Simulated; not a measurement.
Geometry relaxation of Ti3N3Cl (part 2 of 3)

Ti3N3Cl (slab, 7 atoms in the cell); DFT PBE, scalar-relativistic, plane waves, PAW, PAW set soft_1, no spin polarisation; cutoff 420 eV, 9×9×1 k-mesh, Gaussian smearing of 0.1 eV. The structure derives from an entry of the Crystallography Open Database. The input holds or restrains some coordinates.

Geometry of the input (Å; fractional positions):
```
3.0029  0.0000  0.0000
0.0000  3.0029  0.0000
0.0000  0.0000  19.7585
Ti 0.5000  0.5000  0.2024
N  0.0000  0.0000  0.2024
Ti 0.0000  0.0000  0.3072
N  0.5000  0.5000  0.3056
Ti 0.5000  0.5000  0.4077
N  0.0000  0.0000  0.4180
Cl 0.0000  0.0000  0.5060
```

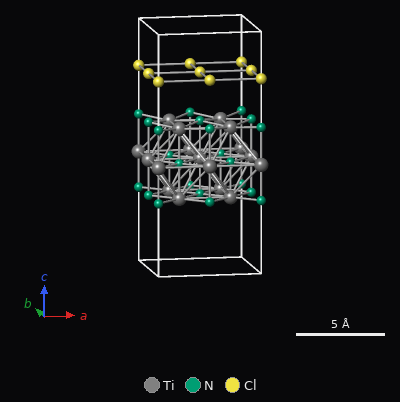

The geometry at step 7 of the log (ball-and-stick view of the 2 × 2 repeat of the cell, with the vacuum cut short, seen slightly off an axis).

Log, continued
```
SCF iter   1: F=—  HF=-9738.602941 eV  |F-HF|=—  |Δ(HF+E_count)|=         —  Δρ=1.35e-2  dr2=2.62e0  ethr=3.10e-3  p=-0.179 e·Å  D=-1.81e-1 V/Å  ΔV_dip=3.58 eV  dr2_dipole=1.30e0  V_vac-E_F(+/−)=6.23/2.65 eV  ⟨swp⟩=3.9  Hψ=1213  notcnv=0  defer=23
efield: sawtooth ramp at fractional position 0.8342 (handed on by an earlier solve), width 0.0400; the density the first Hamiltonian is built on has a dipole p = -0.179 e·Å; the dipole correction subtracts the counter field D = -1.81e-1 V/Å, which shifts the + side's vacuum level by +3.58 eV against the − side's; the planar-averaged density in the ramp window peaks in size at 6.1e-6 e/Å³
preconditioner: auto → LDOS  [metal: Δε(μ)=0.032 eV  Ē_g=7.926 eV  σ=0.100 eV  W_gap=0.18  n_scr=34 (ndim 8)  ℏωp=16.2 eV  f_vac=0.511  D(μ)=3.53/eV (n_scr^D=10)  β→1.0]
SCF iter   2: F=—  HF=-9738.573663 eV  |F-HF|=—  |Δ(HF+E_count)|=   2.93e-2  Δρ=1.13e-2  dr2=1.44e0  ethr=3.10e-3  p=-0.248 e·Å  D=-2.52e-1 V/Å  ΔV_dip=4.98 eV  dr2_dipole=6.73e-1  V_vac-E_F(+/−)=7.32/2.34 eV  ⟨swp⟩=2.1  Hψ=801  notcnv=0  defer=18
SCF iter   3: F=—  HF=-9738.512046 eV  |F-HF|=—  |Δ(HF+E_count)|=   6.16e-2  Δρ=1.78e-3  dr2=1.10e-2  ethr=2.47e-3  p=-0.211 e·Å  D=-2.15e-1 V/Å  ΔV_dip=4.24 eV  dr2_dipole=1.50e-3  V_vac-E_F(+/−)=6.71/2.46 eV  ⟨swp⟩=2.1  Hψ=667  notcnv=0  defer=19
SCF iter   4: F=—  HF=-9738.505806 eV  |F-HF|=—  |Δ(HF+E_count)|=   6.24e-3  Δρ=4.83e-4  dr2=6.97e-4  ethr=1.89e-5  p=-0.217 e·Å  D=-2.20e-1 V/Å  ΔV_dip=4.35 eV  dr2_dipole=1.01e-7  V_vac-E_F(+/−)=6.79/2.44 eV  ⟨swp⟩=3.0  Hψ=1079  notcnv=0  defer=18
SCF iter   5: F=—  HF=-9738.505803 eV  |F-HF|=—  |Δ(HF+E_count)|=   2.40e-6  Δρ=1.40e-4  dr2=2.01e-4  ethr=1.20e-6  p=-0.217 e·Å  D=-2.21e-1 V/Å  ΔV_dip=4.36 eV  dr2_dipole=7.48e-5  V_vac-E_F(+/−)=6.78/2.42 eV  ⟨swp⟩=2.1  Hψ=739  notcnv=0  defer=18
SCF iter   6: F=-9738.505801 eV  HF=-9738.505802 eV  |F-HF|=1.22e-6  |Δ(HF+E_count)|=   1.28e-6  Δρ=2.90e-5  dr2=3.23e-6  ethr=1.72e-7  p=-0.217 e·Å  D=-2.21e-1 V/Å  ΔV_dip=4.36 eV  dr2_dipole=4.09e-8  V_vac-E_F(+/−)=6.77/2.41 eV  ⟨swp⟩=11.5  Hψ=2750  notcnv=0
SCF 4 converged in 6 iterations: F = -9738.505801 eV  dr2 = 3.23e-6
relax step   4: F+E_penalty+E_count = -9738.50580090 eV  Δ(F+E_penalty+E_count) = -2.967e-1 eV  max|allowed force component| = 1.213e0 eV/Å  Δτ_max = 0.2000 Å  (6 SCF iters, dr2 threshold 1.00e-4 eV, accepted)
iter 1 solved again at ethr=2.48e-3 eV; its pass at ethr=3.10e-3 eV (dr2=1.44e0 eV) is discarded
SCF iter   1: F=—  HF=-9738.743839 eV  |F-HF|=—  |Δ(HF+E_count)|=         —  Δρ=1.17e-2  dr2=1.47e0  ethr=2.48e-3  p=-0.217 e·Å  D=-2.21e-1 V/Å  ΔV_dip=4.36 eV  dr2_dipole=7.53e-1  V_vac-E_F(+/−)=6.84/2.48 eV  ⟨swp⟩=1.1  Hψ=1762  notcnv=0  defer=15
efield: sawtooth ramp at fractional position 0.8342 (handed on by an earlier solve), width 0.0400; the density the first Hamiltonian is built on has a dipole p = -0.217 e·Å; the dipole correction subtracts the counter field D = -2.21e-1 V/Å, which shifts the + side's vacuum level by +4.36 eV against the − side's; the planar-averaged density in the ramp window peaks in size at 4.9e-6 e/Å³
preconditioner: auto → LDOS  [metal: Δε(μ)=0.044 eV  Ē_g=7.735 eV  σ=0.100 eV  W_gap=0.24  n_scr=34 (ndim 8)  ℏωp=16.2 eV  f_vac=0.502  D(μ)=4.94/eV (n_scr^D=34)  β→1.0]
SCF iter   2: F=—  HF=-9738.704302 eV  |F-HF|=—  |Δ(HF+E_count)|=   3.95e-2  Δρ=5.92e-3  dr2=6.98e-2  ethr=2.48e-3  p=-0.248 e·Å  D=-2.51e-1 V/Å  ΔV_dip=4.97 eV  dr2_dipole=2.32e-3  V_vac-E_F(+/−)=7.25/2.28 eV  ⟨swp⟩=2.0  Hψ=644  notcnv=0  defer=15
SCF iter   3: F=—  HF=-9738.696100 eV  |F-HF|=—  |Δ(HF+E_count)|=   8.20e-3  Δρ=2.37e-3  dr2=1.97e-2  ethr=1.20e-4  p=-0.238 e·Å  D=-2.42e-1 V/Å  ΔV_dip=4.77 eV  dr2_dipole=6.71e-3  V_vac-E_F(+/−)=7.09/2.32 eV  ⟨swp⟩=3.0  Hψ=989  notcnv=0  defer=19
SCF iter   4: F=—  HF=-9738.693830 eV  |F-HF|=—  |Δ(HF+E_count)|=   2.27e-3  Δρ=6.95e-4  dr2=1.78e-3  ethr=3.39e-5  p=-0.241 e·Å  D=-2.45e-1 V/Å  ΔV_dip=4.83 eV  dr2_dipole=4.88e-4  V_vac-E_F(+/−)=7.13/2.30 eV  ⟨swp⟩=2.0  Hψ=674  notcnv=0  defer=19
SCF iter   5: F=—  HF=-9738.693709 eV  |F-HF|=—  |Δ(HF+E_count)|=   1.21e-4  Δρ=1.02e-4  dr2=6.76e-5  ethr=3.07e-6  p=-0.242 e·Å  D=-2.46e-1 V/Å  ΔV_dip=4.85 eV  dr2_dipole=1.21e-5  V_vac-E_F(+/−)=7.15/2.30 eV  ⟨swp⟩=2.1  Hψ=722  notcnv=0  defer=19
SCF iter   6: F=-9738.693715 eV  HF=-9738.693720 eV  |F-HF|=4.74e-6  |Δ(HF+E_count)|=   1.05e-5  Δρ=4.61e-5  dr2=6.53e-6  ethr=1.16e-7  p=-0.242 e·Å  D=-2.46e-1 V/Å  ΔV_dip=4.86 eV  dr2_dipole=7.65e-7  V_vac-E_F(+/−)=7.16/2.30 eV  ⟨swp⟩=12.1  Hψ=2647  notcnv=0
SCF 5 converged in 6 iterations: F = -9738.693715 eV  dr2 = 6.53e-6
relax step   5: F+E_penalty+E_count = -9738.69371504 eV  Δ(F+E_penalty+E_count) = -1.879e-1 eV  max|allowed force component| = 7.966e-1 eV/Å  Δτ_max = 0.2000 Å  (6 SCF iters, dr2 threshold 1.00e-4 eV, accepted)
iter 1 solved again at ethr=2.22e-4 eV; its pass at ethr=3.10e-3 eV (dr2=1.29e-1 eV) is discarded
SCF iter   1: F=—  HF=-9738.869869 eV  |F-HF|=—  |Δ(HF+E_count)|=         —  Δρ=7.63e-3  dr2=1.38e-1  ethr=2.22e-4  p=-0.242 e·Å  D=-2.46e-1 V/Å  ΔV_dip=4.86 eV  dr2_dipole=4.37e-2  V_vac-E_F(+/−)=7.17/2.31 eV  ⟨swp⟩=2.0  Hψ=1747  notcnv=0  defer=18
efield: sawtooth ramp at fractional position 0.8342 (handed on by an earlier solve), width 0.0400; the density the first Hamiltonian is built on has a dipole p = -0.242 e·Å; the dipole correction subtracts the counter field D = -2.46e-1 V/Å, which shifts the + side's vacuum level by +4.86 eV against the − side's; the planar-averaged density in the ramp window peaks in size at 4.6e-6 e/Å³
preconditioner: auto → LDOS  [metal: Δε(μ)=0.026 eV  Ē_g=7.638 eV  σ=0.100 eV  W_gap=0.14  n_scr=34 (ndim 8)  ℏωp=16.2 eV  f_vac=0.492  D(μ)=4.68/eV (n_scr^D=24)  β→1.0]
SCF iter   2: F=—  HF=-9738.869510 eV  |F-HF|=—  |Δ(HF+E_count)|=   3.59e-4  Δρ=9.15e-3  dr2=5.11e-1  ethr=2.22e-4  p=-0.266 e·Å  D=-2.71e-1 V/Å  ΔV_dip=5.35 eV  dr2_dipole=2.23e-1  V_vac-E_F(+/−)=7.57/2.22 eV  ⟨swp⟩=2.7  Hψ=857  notcnv=0  defer=18  recentre
SCF iter   3: F=—  HF=-9738.848092 eV  |F-HF|=—  |Δ(HF+E_count)|=   2.14e-2  Δρ=2.36e-3  dr2=1.80e-2  ethr=2.22e-4  p=-0.253 e·Å  D=-2.57e-1 V/Å  ΔV_dip=5.08 eV  dr2_dipole=7.06e-3  V_vac-E_F(+/−)=7.36/2.29 eV  ⟨swp⟩=2.0  Hψ=951  notcnv=0  defer=19
SCF iter   4: F=—  HF=-9738.845991 eV  |F-HF|=—  |Δ(HF+E_count)|=   2.10e-3  Δρ=3.12e-4  dr2=2.33e-4  ethr=3.10e-5  p=-0.259 e·Å  D=-2.64e-1 V/Å  ΔV_dip=5.21 eV  dr2_dipole=4.05e-5  V_vac-E_F(+/−)=7.48/2.27 eV  ⟨swp⟩=2.1  Hψ=758  notcnv=0  defer=19
SCF iter   5: F=—  HF=-9738.845971 eV  |F-HF|=—  |Δ(HF+E_count)|=   2.02e-5  Δρ=1.49e-4  dr2=5.45e-5  ethr=1.72e-7  p=-0.260 e·Å  D=-2.64e-1 V/Å  ΔV_dip=5.22 eV  dr2_dipole=1.33e-5  V_vac-E_F(+/−)=7.48/2.27 eV  ⟨swp⟩=11.0  Hψ=3080  notcnv=0
SCF iter   6: F=-9738.845965 eV  HF=-9738.845971 eV  |F-HF|=6.70e-6  |Δ(HF+E_count)|=   5.24e-7  Δρ=5.46e-5  dr2=7.18e-6  ethr=9.40e-8  p=-0.260 e·Å  D=-2.64e-1 V/Å  ΔV_dip=5.22 eV  dr2_dipole=1.37e-6  V_vac-E_F(+/−)=7.49/2.27 eV  ⟨swp⟩=6.8  Hψ=1950  notcnv=0
SCF 6 converged in 6 iterations: F = -9738.845965 eV  dr2 = 7.18e-6
relax step   6: F+E_penalty+E_count = -9738.84596461 eV  Δ(F+E_penalty+E_count) = -1.522e-1 eV  max|allowed force component| = 6.554e-1 eV/Å  Δτ_max = 0.2000 Å  (6 SCF iters, dr2 threshold 1.00e-4 eV, accepted)
SCF iter   1: F=—  HF=-9738.945730 eV  |F-HF|=—  |Δ(HF+E_count)|=         —  Δρ=4.79e-3  dr2=6.52e-2  ethr=2.37e-3  p=-0.260 e·Å  D=-2.64e-1 V/Å  ΔV_dip=5.22 eV  dr2_dipole=2.72e-2  V_vac-E_F(+/−)=7.45/2.22 eV  ⟨swp⟩=2.7  Hψ=969  notcnv=0  defer=14
efield: sawtooth ramp at fractional position 0.8342 (handed on by an earlier solve), width 0.0400; the density the first Hamiltonian is built on has a dipole p = -0.260 e·Å; the dipole correction subtracts the counter field D = -2.64e-1 V/Å, which shifts the + side's vacuum level by +5.22 eV against the − side's; the planar-averaged density in the ramp window peaks in size at 4.3e-6 e/Å³
preconditioner: auto → LDOS  [metal: Δε(μ)=0.081 eV  Ē_g=7.592 eV  σ=0.100 eV  W_gap=0.39  n_scr=34 (ndim 8)  ℏωp=16.2 eV  f_vac=0.482  D(μ)=4.48/eV (n_scr^D=24)  β→1.0]
SCF iter   2: F=—  HF=-9738.940952 eV  |F-HF|=—  |Δ(HF+E_count)|=   4.78e-3  Δρ=2.02e-3  dr2=1.32e-2  ethr=1.12e-4  p=-0.264 e·Å  D=-2.68e-1 V/Å  ΔV_dip=5.30 eV  dr2_dipole=2.54e-3  V_vac-E_F(+/−)=7.54/2.24 eV  ⟨swp⟩=2.7  Hψ=905  notcnv=0  defer=16
SCF iter   3: F=—  HF=-9738.940970 eV  |F-HF|=—  |Δ(HF+E_count)|=   1.78e-5  Δρ=2.11e-3  dr2=1.13e-2  ethr=2.27e-5  p=-0.266 e·Å  D=-2.70e-1 V/Å  ΔV_dip=5.34 eV  dr2_dipole=3.65e-4  V_vac-E_F(+/−)=7.59/2.25 eV  ⟨swp⟩=3.0  Hψ=808  notcnv=0  defer=16
SCF iter   4: F=—  HF=-9738.939233 eV  |F-HF|=—  |Δ(HF+E_count)|=   1.74e-3  Δρ=3.10e-4  dr2=2.57e-4  ethr=1.96e-5  p=-0.265 e·Å  D=-2.69e-1 V/Å  ΔV_dip=5.31 eV  dr2_dipole=4.58e-5  V_vac-E_F(+/−)=7.56/2.25 eV  ⟨swp⟩=2.1  Hψ=746  notcnv=0  defer=16
SCF iter   5: F=-9738.939178 eV  HF=-9738.939183 eV  |F-HF|=4.62e-6  |Δ(HF+E_count)|=   4.97e-5  Δρ=7.37e-5  dr2=1.12e-5  ethr=1.72e-7  p=-0.264 e·Å  D=-2.68e-1 V/Å  ΔV_dip=5.30 eV  dr2_dipole=5.14e-8  V_vac-E_F(+/−)=7.56/2.25 eV  ⟨swp⟩=10.3  Hψ=2999  notcnv=0
SCF 7 converged in 5 iterations: F = -9738.939178 eV  dr2 = 1.12e-5
relax step   7: F+E_penalty+E_count = -9738.93917837 eV  Δ(F+E_penalty+E_count) = -9.321e-2 eV  max|allowed force component| = 2.955e-1 eV/Å  Δτ_max = 0.2000 Å  (5 SCF iters, dr2 threshold 1.00e-4 eV, accepted)
SCF iter   1: F=—  HF=-9738.980247 eV  |F-HF|=—  |Δ(HF+E_count)|=         —  Δρ=5.20e-3  dr2=1.01e-1  ethr=1.05e-3  p=-0.264 e·Å  D=-2.68e-1 V/Å  ΔV_dip=5.30 eV  dr2_dipole=5.24e-2  V_vac-E_F(+/−)=7.53/2.22 eV  ⟨swp⟩=2.7  Hψ=1003  notcnv=0  defer=14
efield: sawtooth ramp at fractional position 0.8342 (handed on by an earlier solve), width 0.0400; the density the first Hamiltonian is built on has a dipole p = -0.264 e·Å; the dipole correction subtracts the counter field D = -2.68e-1 V/Å, which shifts the + side's vacuum level by +5.30 eV against the − side's; the planar-averaged density in the ramp window peaks in size at 5.5e-6 e/Å³
preconditioner: auto → LDOS  [insulator: Δε(μ)=0.111 eV  Ē_g=7.567 eV  σ=0.100 eV  W_gap=0.53  n_scr=34 (ndim 8)  ℏωp=16.2 eV  f_vac=0.473  D(μ)=4.49/eV (n_scr^D=24)  ε∞_Penn≈5.6  β→1.0]
SCF iter   2: F=—  HF=-9738.974895 eV  |F-HF|=—  |Δ(HF+E_count)|=   5.35e-3  Δρ=1.69e-3  dr2=6.12e-3  ethr=1.75e-4  p=-0.265 e·Å  D=-2.69e-1 V/Å  ΔV_dip=5.32 eV  dr2_dipole=2.31e-7  V_vac-E_F(+/−)=7.57/2.25 eV  ⟨swp⟩=2.5  Hψ=887  notcnv=0  defer=15
SCF iter   3: F=—  HF=-9738.973999 eV  |F-HF|=—  |Δ(HF+E_count)|=   8.97e-4  Δρ=1.04e-3  dr2=3.02e-3  ethr=1.05e-5  p=-0.269 e·Å  D=-2.73e-1 V/Å  ΔV_dip=5.39 eV  dr2_dipole=1.39e-4  V_vac-E_F(+/−)=7.65/2.26 eV  ⟨swp⟩=3.8  Hψ=841  notcnv=0  defer=15
SCF iter   4: F=—  HF=-9738.973358 eV  |F-HF|=—  |Δ(HF+E_count)|=   6.41e-4  Δρ=3.59e-4  dr2=3.06e-4  ethr=5.20e-6  p=-0.267 e·Å  D=-2.71e-1 V/Å  ΔV_dip=5.35 eV  dr2_dipole=1.10e-5  V_vac-E_F(+/−)=7.61/2.26 eV  ⟨swp⟩=2.6  Hψ=747  notcnv=0  defer=15
SCF iter   5: F=—  HF=-9738.973276 eV  |F-HF|=—  |Δ(HF+E_count)|=   8.11e-5  Δρ=1.08e-4  dr2=2.55e-5  ethr=5.28e-7  p=-0.266 e·Å  D=-2.70e-1 V/Å  ΔV_dip=5.34 eV  dr2_dipole=7.99e-8  V_vac-E_F(+/−)=7.60/2.26 eV  ⟨swp⟩=3.0  Hψ=802  notcnv=0  defer=15
SCF iter   6: F=-9738.973272 eV  HF=-9738.973273 eV  |F-HF|=3.15e-7  |Δ(HF+E_count)|=   3.62e-6  Δρ=2.01e-5  dr2=1.24e-6  ethr=3.06e-8  p=-0.266 e·Å  D=-2.70e-1 V/Å  ΔV_dip=5.33 eV  dr2_dipole=9.71e-8  V_vac-E_F(+/−)=7.60/2.27 eV  ⟨swp⟩=12.7  Hψ=2710  notcnv=0
SCF 8 converged in 6 iterations: F = -9738.973272 eV  dr2 = 1.24e-6
relax step   8: F+E_penalty+E_count = -9738.97327250 eV  Δ(F+E_penalty+E_count) = -3.409e-2 eV  max|allowed force component| = 7.613e-2 eV/Å  Δτ_max = 0.1934 Å  (6 SCF iters, dr2 threshold 1.78e-5 eV, accepted)
SCF iter   1: F=—  HF=-9738.978888 eV  |F-HF|=—  |Δ(HF+E_count)|=         —  Δρ=2.67e-3  dr2=2.12e-2  ethr=3.97e-4  p=-0.266 e·Å  D=-2.70e-1 V/Å  ΔV_dip=5.33 eV  dr2_dipole=1.06e-2  V_vac-E_F(+/−)=7.59/2.25 eV  ⟨swp⟩=2.1  Hψ=889  notcnv=0  defer=9
efield: sawtooth ramp at fractional position 0.8342 (handed on by an earlier solve), width 0.0400; the density the first Hamiltonian is built on has a dipole p = -0.266 e·Å; the dipole correction subtracts the counter field D = -2.70e-1 V/Å, which shifts the + side's vacuum level by +5.33 eV against the − side's; the planar-averaged density in the ramp window peaks in size at 6.3e-6 e/Å³
preconditioner: auto → LDOS  [metal: Δε(μ)=0.103 eV  Ē_g=7.561 eV  σ=0.100 eV  W_gap=0.50  n_scr=34 (ndim 8)  ℏωp=16.2 eV  f_vac=0.469  D(μ)=4.49/eV (n_scr^D=24)  β→1.0]
SCF iter   2: F=—  HF=-9738.977465 eV  |F-HF|=—  |Δ(HF+E_count)|=   1.42e-3  Δρ=9.47e-4  dr2=2.02e-3  ethr=3.65e-5  p=-0.265 e·Å  D=-2.69e-1 V/Å  ΔV_dip=5.32 eV  dr2_dipole=6.58e-5  V_vac-E_F(+/−)=7.59/2.27 eV  ⟨swp⟩=3.0  Hψ=901  notcnv=0  defer=9
SCF iter   3: F=—  HF=-9738.976922 eV  |F-HF|=—  |Δ(HF+E_count)|=   5.43e-4  Δρ=3.69e-4  dr2=4.36e-4  ethr=3.48e-6  p=-0.267 e·Å  D=-2.72e-1 V/Å  ΔV_dip=5.37 eV  dr2_dipole=8.80e-5  V_vac-E_F(+/−)=7.64/2.27 eV  ⟨swp⟩=3.0  Hψ=808  notcnv=0  defer=9
SCF iter   4: F=—  HF=-9738.976828 eV  |F-HF|=—  |Δ(HF+E_count)|=   9.40e-5  Δρ=8.42e-5  dr2=1.88e-5  ethr=7.52e-7  p=-0.266 e·Å  D=-2.71e-1 V/Å  ΔV_dip=5.35 eV  dr2_dipole=5.41e-6  V_vac-E_F(+/−)=7.62/2.27 eV  ⟨swp⟩=3.0  Hψ=786  notcnv=0  defer=9
SCF iter   5: F=—  HF=-9738.976972 eV  |F-HF|=—  |Δ(HF+E_count)|=   1.44e-4  Δρ=2.62e-5  dr2=1.52e-6  ethr=3.24e-8  p=-0.266 e·Å  D=-2.70e-1 V/Å  ΔV_dip=5.34 eV  dr2_dipole=2.80e-8  V_vac-E_F(+/−)=7.62/2.27 eV  ⟨swp⟩=3.0  Hψ=821  notcnv=0  defer=9
SCF iter   6: F=—  HF=-9738.976972 eV  |F-HF|=—  |Δ(HF+E_count)|=   4.25e-8  Δρ=6.24e-6  dr2=2.02e-7  ethr=2.62e-9  p=-0.266 e·Å  D=-2.70e-1 V/Å  ΔV_dip=5.34 eV  dr2_dipole=3.06e-8  V_vac-E_F(+/−)=7.62/2.28 eV  ⟨swp⟩=2.9  Hψ=932  notcnv=0  defer=9
SCF iter   7: F=-9738.976972 eV  HF=-9738.976972 eV  |F-HF|=5.51e-8  |Δ(HF+E_count)|=   3.35e-8  Δρ=4.60e-6  dr2=6.20e-8  ethr=1.72e-10  p=-0.266 e·Å  D=-2.70e-1 V/Å  ΔV_dip=5.34 eV  dr2_dipole=1.03e-8  V_vac-E_F(+/−)=7.62/2.28 eV  ⟨swp⟩=11.3  Hψ=2629  notcnv=0
SCF 9 converged in 7 iterations: F = -9738.976972 eV  dr2 = 6.20e-8
relax step   9: F+E_penalty+E_count = -9738.97697219 eV  Δ(F+E_penalty+E_count) = -3.700e-3 eV  max|allowed force component| = 7.477e-3 eV/Å  Δτ_max = 0.0923 Å  (7 SCF iters, accepted)
```

Time and hardware: a run of the PBE relaxation behind this (7 atoms in its input) took 45 s of wall time on 2 threads of Arm Neoverse V2, with a peak memory of 0.44 GiB. Launch command: `dft run input.yaml --threads 2 --pin off --max-ram 6144MiB --backend cpu --events-out ev --progress --plain --runs-dir out`. The host was shared, so the time is rough. The program was a development build.
